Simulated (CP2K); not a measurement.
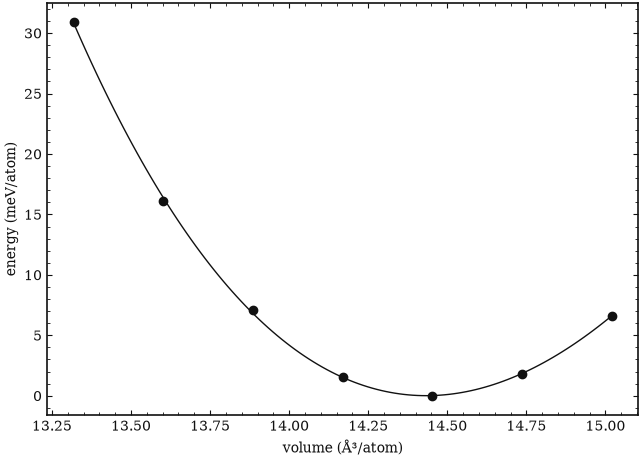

The figure shows the energy against volume.

How it was computed, with CP2K 2026.2: DFT in Gaussian orbitals with a plane-wave density, no spin polarisation; energies at scaled volumes of the given cell, shape and fractions fixed, counted from the fit's minimum, third-order Birch-Murnaghan fit. Level: PBEsol.

**For which of these solids was it computed?**
A. In₂Au, Fm-3m (No. 225)
B. HgF₂, Fm-3m (No. 225)
C. HfN, Fm-3m (No. 225)

B, HgF₂: energy from −0.06 meV/atom to 30.91 meV/atom, V0 14.43 Å³/atom, B0 96.6 GPa. The others give: HfN, energy from 0.21 meV/atom to 51.91 meV/atom, V0 11.31 Å³/atom, B0 285 GPa; In₂Au, energy from 0.15 meV/atom to 60.43 meV/atom, V0 23.99 Å³/atom, B0 57.7 GPa.

For HgF₂, limits of the calculation: spin-orbit coupling left out, heavy elements.

For In₂Au, limits of the calculation: spin-orbit coupling left out, heavy elements.

Run times: 3 timed runs behind this (PBEsol equation of state; inputs of 2 to 3 atoms) needed 2.5 to 16 min of wall time each, on 1 to 2 threads of Arm Neoverse V1 or Arm Neoverse V2. The hosts were shared with other jobs, which can slow a run.
